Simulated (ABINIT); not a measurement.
Phonon calculation of Al (part 1 of 2)

The run: phonon calculation of Al (P-1, 2 atoms in the cell). Method and program: Kohn-Sham DFT of a periodic cell, PBEsol, JTH PAW PBE v2.0, no spin polarisation (ABINIT 10.8.3).

The structure derives from an entry of the Crystallography Open Database.

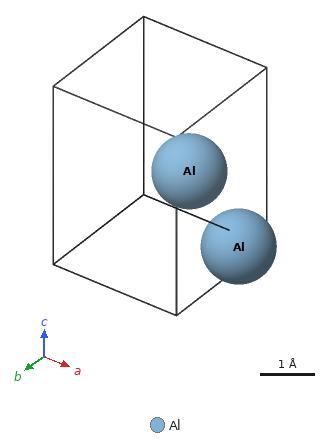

Figure 1. The input geometry (spheres-only view of the cell of the calculation, seen at an oblique angle). An atom can appear more than once, as a periodic image.

Input
```
ndtset 2

pp_dirpath "./"
pseudos "Al.GGA_PBE-JTH.xml"

acell 3*1.0
rprim
     0.0000000000    -3.8247678817    -3.8247678817
     0.0000000000     3.8247678817    -3.8247678817
     7.6495357634     0.0000000000     0.0000000000
ntypat 1
znucl 13
natom 2
typat 1 1
chkprim 0
chksymtnons 0
tolsym 1.0e-6
xred
   0.6443680000   0.3720330000   0.4619630000
   0.8847200000   0.1547940000   0.0234970000

ecut 11.0
pawecutdg 22.0
pawxcdev 0

ngkpt 12 12 8
nshiftk 1
shiftk 0.0 0.0 0.0

ixc -116133

nband 11
occopt 3
tsmear 0.00734986

nstep 80

prteig 0
prtebands 0
prtwf 0
prtden 0
prtpot 0

kptopt1 1
tolvrs1 1.0e-11
prtwf1 1
tolwfr1 1.0e-14
nbdbuf1 4
nline1 6

rfphon2 1
rfatpol2 1 2
rfdir2 1 1 1
getwfk2 1
kptopt2 2
nqpt2 1
qpt2 0.0 0.0 0.0
tolvrs2 1.0e-8
```

File mrgddb.in
```
merged_DDB
Al
2
runo_DS1_DDB
runo_DS2_DDB
```

File anaddb.abi
```
ddb_filepath "merged_DDB"
output_file "anaddb.abo"
outdata_prefix "ana"
asr 2
chneut 0
dipdip 0
dieflag 0
enunit 0
eivec 1
nph1l 1
qph1l 0.0 0.0 0.0 1.0
```

Machine: 1 thread of AMD EPYC (Zen 5), 32 GiB of memory available, shared host.

Launch command:
```bash
abinit run.abi > log 2>&1
mrgddb < mrgddb.in > mrgddb.log 2>&1
anaddb anaddb.abi > anaddb.log 2>&1
```

What the program printed
```
.Version 10.8.3 of ABINIT
 DATASET    1 : space group P-1 (#  2); Bravais aP (primitive triclinic)
================================================================================
 Values of the parameters that define the memory need for DATASET  1.
     intxc =       0    ionmov =       0      iscf =      17    lmnmax =       8
     lnmax =       4     mgfft =      24  mpssoang =       2    mqgrid =    3001
     natom =       2  nloc_mem =       2    nspden =       1   nspinor =       1
    nsppol =       1      nsym =       2    n1xccc =       1    ntypat =       1
    occopt =       3   xclevel =       2
       mpw =         412          nfft =        7776          nkpt =         580
 PAW method is used; the additional fine FFT grid is defined by:
   mgfftf=        36    nfftf =     20736
================================================================================
================================================================================

 DATASET    2 : space group P-1 (#  2); Bravais aP (primitive triclinic)
================================================================================
 Values of the parameters that define the memory need for DATASET  2 (RF).
     intxc =       0      iscf =       7    lmnmax =       8     lnmax =       4
     mgfft =      24  mpssoang =       2    mqgrid =    3001     natom =       2
  nloc_mem =       2    nspden =       1   nspinor =       1    nsppol =       1
      nsym =       2    n1xccc =       1    ntypat =       1    occopt =       3
   xclevel =       2
      nfft =        7776          nkpt =         580
================================================================================
================================================================================

--------------------------------------------------------------------------------
------------- Echo of variables that govern the present computation ------------
--------------------------------------------------------------------------------
 -outvars: echo values of preprocessed input variables --------
            acell      1.0000000000E+00  1.0000000000E+00  1.0000000000E+00 Bohr
              amu      2.69815390E+01
          chkprim           0
      chksymtnons           0
             ecut      1.10000000E+01 Hartree
           getwfk1          0
           getwfk2          1
             iscf1         17
             iscf2          7
                       outvar_i_n : Printing only first  50 k-points.
              ixc     -116133
           jdtset        1    2
                       outvar_i_n : Printing only first  50 k-points.
           kptopt1          1
           kptopt2          2
         kptrlatt       12    0    0      0   12    0      0    0    8
          kptrlen      6.11962861E+01
            natom           2
            nband          11
           nbdbuf1          4
           nbdbuf2          2
           ndtset           2
            ngfft          18      18      24
          ngfftdg          24      24      36
             nkpt         580
            nline1          6
            nline2          4
             nqpt1          0
             nqpt2          1
            nstep          80
             nsym           2
           ntypat           1
                       prtocc : prtvol=0, do not print more k-points.
           occopt           3
        optdriver1          0
        optdriver2          1
        pawecutdg      2.20000000E+01 Hartree
         pawxcdev           0
           prtden           0
        prtebands           0
           prteig           0
            prtwf1          1
            prtwf2          0
           rfphon1          0
           rfphon2          1
            rprim      0.0000000000E+00 -3.8247678817E+00 -3.8247678817E+00
                       0.0000000000E+00  3.8247678817E+00 -3.8247678817E+00
                       7.6495357634E+00  0.0000000000E+00  0.0000000000E+00
          spgroup           2
           tolsym      1.00000000E-06
           tolvrs1     1.00000000E-11
           tolvrs2     1.00000000E-08
           tolwfr1     1.00000000E-14
           tolwfr2     0.00000000E+00
           tsmear      7.34986000E-03 Hartree
            typat      1  1
           useylm           1
                       outvars : Printing only first  50 k-points.
           xangst      1.8700077442E+00 -5.5120059292E-01 -2.0571752946E+00
                       9.5114916055E-02 -1.4773556245E+00 -2.1039555443E+00
            xcart      3.5338024899E+00 -1.0416181611E+00 -3.8874978997E+00
                       1.7974114183E-01 -2.7917975208E+00 -3.9758997598E+00
             xred      6.4436800000E-01  3.7203300000E-01  4.6196300000E-01
                       8.8472000000E-01  1.5479400000E-01  2.3497000000E-02
            znucl       13.00000

================================================================================

 chkinp: Checking input parameters for consistency, jdtset=   1.

 chkinp: Checking input parameters for consistency, jdtset=   2.

================================================================================
== DATASET  1 ==================================================================

--- !DatasetInfo
iteration_state: {dtset: 1, }
dimensions: {natom: 2, nkpt: 580, mband: 11, nsppol: 1, nspinor: 1, nspden: 1, mpw: 412, }
cutoff_energies: {ecut:  11.0, pawecutdg:  22.0, }
electrons: {nelect:   6.00000000E+00, charge:   0.00000000E+00, occopt:   3.00000000E+00, tsmear:   7.34986000E-03, }
meta: {optdriver: 0, ionmov: 0, optcell: 0, iscf: 17, paral_kgb: 0, }
...

 Real(R)+Recip(G) space primitive vectors, cartesian coordinates (Bohr,Bohr^-1):
 R(1)=  0.0000000 -3.8247679 -3.8247679  G(1)=  0.0000000 -0.1307269 -0.1307269
 R(2)=  0.0000000  3.8247679 -3.8247679  G(2)=  0.0000000  0.1307269 -0.1307269
 R(3)=  7.6495358  0.0000000  0.0000000  G(3)=  0.1307269  0.0000000  0.0000000
 Unit cell volume ucvol=  2.2380781E+02 bohr^3
 Angles (23,13,12)=  9.00000000E+01  9.00000000E+01  9.00000000E+01 degrees

 Coarse grid specifications (used for wave-functions):

 getcut: wavevector=  0.0000  0.0000  0.0000  ngfft=  18  18  24
         ecut(hartree)=     11.000   => boxcut(ratio)=   2.10143

 Fine grid specifications (used for densities):

 getcut: wavevector=  0.0000  0.0000  0.0000  ngfft=  24  24  36
         ecut(hartree)=     22.000   => boxcut(ratio)=   2.10143

--- Pseudopotential description ------------------------------------------------
- pspini: atom type   1  psp file is ./Al.GGA_PBE-JTH.xml
 Pseudopotential format is: paw10
 basis_size (lnmax)=  4 (lmn_size=  8), orbitals=   0   0   1   1
 Spheres core radius: rc_sph= 1.90363307
 Shapefunction is SIN type: shapef(r)=[sin(pi*r/rshp)/(pi*r/rshp)]**2
 Radius for shape functions =  1.60786206
 Compensation charge density is not taken into account in XC energy/potential

  -4.38254845E+01                                ecore*ucvol(ha*bohr**3)
--------------------------------------------------------------------------------

================================================================================

--- !BeginCycle
iteration_state: {dtset: 1, }
solver: {iscf: 17, nstep: 80, nline: 6, wfoptalg: 10, }
tolerances: {tolwfr: 1.00E-14, tolvrs: 1.00E-11, }
...

     iter   Etot(hartree)      deltaE(h)  residm     nres2
 ETOT  1  -4.0781804695900    -4.078E+00 4.410E-01 5.923E-01
 ETOT  2  -4.1251584856142    -4.698E-02 5.151E-05 7.285E-02
 ETOT  3  -4.1243753630490     7.831E-04 5.080E-05 1.387E-03
 ETOT  4  -4.1243740898395     1.273E-06 5.435E-07 3.010E-04
 ETOT  5  -4.1243721188944     1.971E-06 2.500E-07 2.186E-05
 ETOT  6  -4.1243719038051     2.151E-07 2.470E-08 8.371E-07
 ETOT  7  -4.1243719063346    -2.530E-09 2.410E-10 3.284E-08
 ETOT  8  -4.1243719059205     4.141E-10 1.226E-11 1.412E-09
 ETOT  9  -4.1243719059080     1.248E-11 3.798E-13 5.579E-11
 ETOT 10  -4.1243719059075     5.320E-13 1.657E-14 1.057E-11
 ETOT 11  -4.1243719059073     1.075E-13 9.999E-15 9.131E-14

 At SCF step   11  max residual=  1.00E-14 < tolwfr=  1.00E-14 AND nres2   =  9.13E-14 < tolvrs=  1.00E-11 =>converged.

 Cartesian components of stress tensor (hartree/bohr^3)
  sigma(1 1)= -2.24279050E-03  sigma(3 2)= -3.00040000E-05
  sigma(2 2)= -6.25276039E-04  sigma(3 1)= -3.39879621E-05
  sigma(3 3)=  1.81572076E-04  sigma(2 1)= -8.98412160E-04

--- !ResultsGS
iteration_state: {dtset: 1, }
comment   : Summary of ground state results
lattice_vectors:
- [  0.0000000,  -3.8247679,  -3.8247679, ]
- [  0.0000000,   3.8247679,  -3.8247679, ]
- [  7.6495358,   0.0000000,   0.0000000, ]
lattice_lengths: [   5.40904,    5.40904,    7.64954, ]
lattice_angles: [ 90.000,  90.000,  90.000, ] # degrees, (23, 13, 12)
lattice_volume:   2.2380781E+02
convergence: {deltae:  1.075E-13, res2:  9.131E-14, residm:  9.999E-15, diffor: null, }
etotal    :  -4.12437191E+00
entropy   :   0.00000000E+00
fermie    :   3.09766567E-01
cartesian_stress_tensor: # hartree/bohr^3
- [ -2.24279050E-03,  -8.98412160E-04,  -3.39879621E-05, ]
- [ -8.98412160E-04,  -6.25276039E-04,  -3.00040000E-05, ]
- [ -3.39879621E-05,  -3.00040000E-05,   1.81572076E-04, ]
pressure_GPa:   2.6346E+01
xred      :
- [  6.4437E-01,   3.7203E-01,   4.6196E-01, Al]
- [  8.8472E-01,   1.5479E-01,   2.3497E-02, Al]
cartesian_forces: # hartree/bohr
- [  1.18061260E-01,   8.48524480E-02,   3.17196387E-03, ]
- [ -1.18061260E-01,  -8.48524480E-02,  -3.17196387E-03, ]
force_length_stats: {min:   1.45425102E-01, max:   1.45425102E-01, mean:   1.45425102E-01, }
...

 Integrated electronic density in atomic spheres:
 ------------------------------------------------
 Atom  Sphere_radius  Integrated_density
    1        1.90363          0.87185870
    2        1.90363          0.87142098

================================================================================

 ----iterations are completed or convergence reached----

 Mean square residual over all n,k,spin=   38.682E-16; max=  99.994E-16
 reduced coordinates (array xred) for    2 atoms
       0.644368000000      0.372033000000      0.461963000000
       0.884720000000      0.154794000000      0.023497000000
 rms dE/dt=  5.8497E-01; max dE/dt=  9.0311E-01; dE/dt below (all hartree)
    1       0.336672943209     -0.312408892176     -0.903113831257
    2      -0.336672943209      0.312408892176      0.903113831257

 cartesian coordinates (angstrom) at end:
    1      1.87000774420155    -0.55120059292317    -2.05717529457360
    2      0.09511491605497    -1.47735562446999    -2.10395554428161

 cartesian forces (hartree/bohr) at end:
    1      0.11806126008036     0.08485244797351     0.00317196386590
    2     -0.11806126008036    -0.08485244797351    -0.00317196386590
 frms,max,avg= 8.3961222E-02 1.1806126E-01   0.000E+00  0.000E+00  0.000E+00 h/b

 cartesian forces (eV/Angstrom) at end:
    1      6.07095408630938     4.36328830818415     0.16310894005563
    2     -6.07095408630938    -4.36328830818415    -0.16310894005563
 frms,max,avg= 4.3174596E+00 6.0709541E+00   0.000E+00  0.000E+00  0.000E+00 e/A
 length scales=  1.000000000000  1.000000000000  1.000000000000 bohr
              =  0.529177210544  0.529177210544  0.529177210544 angstroms
 Fermi (or HOMO) energy (hartree) =   0.30977   Average Vxc (hartree)=  -0.35973
 Eigenvalues (hartree) for nkpt= 580  k points:
 kpt#   1, nband= 11, wtk=  0.00087, kpt=  0.0000  0.0000  0.0000 (reduced coord)
  -0.09506    0.20051    0.25907    0.50704    0.51296    0.54852    0.55218    0.79958
   0.80553    0.81331    0.81551
      occupation numbers for kpt#   1
   2.00000    2.00000    1.99798    0.00000    0.00000    0.00000    0.00000    0.00000
   0.00000    0.00000    0.00000
 prteigrs : prtvol=0 or 1, do not print more k-points.

--- !EnergyTerms
iteration_state     : {dtset: 1, }
comment             : Components of total free energy in Hartree
kinetic             :  1.75746155016564E+00
hartree             :  8.02740542946129E-02
xc                  : -2.17849010573270E+00
Ewald energy        : -5.17700628180578E+00
psp_core            : -1.95817491798212E-01
local_psp           :  1.39354535044444E-01
PAW spherical_terms :  1.45371185356573E+00
internal            : -4.12051188626626E+00
'-kT*entropy'       : -3.86003808562835E-03
total_energy        : -4.12437192435189E+00
total_energy_eV     : -1.12229877455619E+02
...

--- !EnergyTermsDC
iteration_state     : {dtset: 1, }
comment             : '"Double-counting" decomposition of free energy'
band_energy         :  8.93491215636773E-01
Ewald energy        : -5.17700628180578E+00
psp_core            : -1.95817491798212E-01
xc_dc               : -3.33485313432469E-03
PAW spherical_terms :  3.62155543279822E-01
internal            : -4.12051186782172E+00
'-kT*entropy'       : -3.86003808562835E-03
total_energy_dc     : -4.12437190590735E+00
total_energy_dc_eV  : -1.12229876953718E+02
...

--- !EnergyTermsWithPAWCore
iteration_state     : {dtset: 1, }
comment             : 'Components of total free energy, including PAW core contributions'
Total energy        : -4.84608265022271E+02
Total energy DC     : -4.84608265003826E+02
Total energy (eV)   : -1.31868626775157E+04
Total energy DC (eV): -1.31868626770138E+04
...

 Cartesian components of stress tensor (hartree/bohr^3)
  sigma(1 1)= -2.24279050E-03  sigma(3 2)= -3.00040000E-05
  sigma(2 2)= -6.25276039E-04  sigma(3 1)= -3.39879621E-05
  sigma(3 3)=  1.81572076E-04  sigma(2 1)= -8.98412160E-04

-Cartesian components of stress tensor (GPa)         [Pressure=  2.6346E+01 GPa]
- sigma(1 1)= -6.59851746E+01  sigma(3 2)= -8.82748156E-01
- sigma(2 2)= -1.83962562E+01  sigma(3 1)= -9.99960369E-01
- sigma(3 3)=  5.34203490E+00  sigma(2 1)= -2.64321983E+01

================================================================================
== DATASET  2 ==================================================================
```
